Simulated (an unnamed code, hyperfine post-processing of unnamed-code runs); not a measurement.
# MnHO2: isotropic lines and sites in a paramagnetic 1H spectrum

Calculated values: DFT, PBEsol+U, plane-wave PAW, default files (PAW set soft_2), collinear spin, scalar-relativistic (unnamed code), contact and point-dipole shifts scaled to 320 K with Θ = 0 K (a pure Curie law); spin-only moments, above the ordering temperature.

```cif
data_structure
_symmetry_space_group_name_H-M 'P 1'
_symmetry_Int_Tables_number 1
_cell_length_a 5.7763
_cell_length_b 3.1768
_cell_length_c 4.7520
_cell_angle_alpha 105.562
_cell_angle_beta 90.000
_cell_angle_gamma 117.037
_cell_volume 74.06
loop_
_atom_site_label
_atom_site_type_symbol
_atom_site_fract_x
_atom_site_fract_y
_atom_site_fract_z
_atom_site_occupancy
Mn1 Mn 0.48881 0.95525 0.01889 1
Mn2 Mn 0.98881 0.95525 0.01889 1
O3 O 0.19593 0.78373 0.23613 1
O4 O 0.69593 0.78373 0.23613 1
O5 O 0.27777 0.11111 0.78354 1
O6 O 0.77777 0.11111 0.78354 1
H7 H 0.24100 0.96401 0.54623 1
H8 H 0.74100 0.96401 0.54623 1
```

1H MAS at 2.35 T (100.1 MHz), 30 kHz, 320 K; contact and dipolar shift alone, no orbital or quadrupolar part; lines under 1.5 % of the strongest are left out. NMR lines, with heights relative to the strongest:

| position (ppm) | intensity |
| --- | --- |
| -809.1 | 3.9 |
| -509.3 | 14 |
| -209.5 | 47 |
| 90.3 | 100 |
| 390.2 | 89 |
| 690.0 | 62 |
| 989.8 | 28 |
| 1289.7 | 33 |
| 1589.5 | 37 |
| 1889.3 | 36 |
| 2189.1 | 26 |
| 2489.0 | 29 |
| 2788.8 | 20 |
| 3088.6 | 32 |
| 3388.5 | 30 |
| 3688.3 | 22 |
| 3988.1 | 12 |
| 4287.9 | 5.5 |
| 4587.8 | 2.0 |

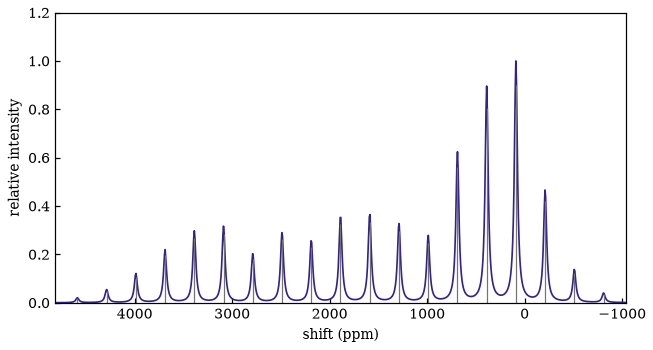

The NMR spectrum, broadened with Lorentzians of width 37 ppm; bars mark the lines.

**Question.** Which lines are isotropic ones rather than spinning sidebands, and which H atoms give them?

Sidebands are spaced by 300 ppm (the spinning rate over the resonance of 100.1 MHz). An isotropic line need not be the tallest: it is the area-weighted centre of its own family of sidebands, and the one that stays put when the rate is changed. Isotropic shifts: 1290 ppm for atom 7 and the 1 atom equivalent to it (3 Mn through links of 121° (3)), reduced anisotropy 2907 ppm.

Measured cost: 12 s on 4 threads of AMD EPYC 9R14 (Zen 4), shared host (unnamed code, SCF and fields at the nuclei, PBEsol+U, spin-polarised, MnHO2, 8 atoms, k-mesh 4×8×5, cutoff 420 eV).

[Logs are printed without paths, hosts, clocks, repeated set-up lines and the standing remarks that a program may print on its own settings, such as how far it seeks lower states.]

[Hosts, paths, dates, database ids (printed as entryN), source tags and the programs' standing remarks are cut or masked in the printed files.]
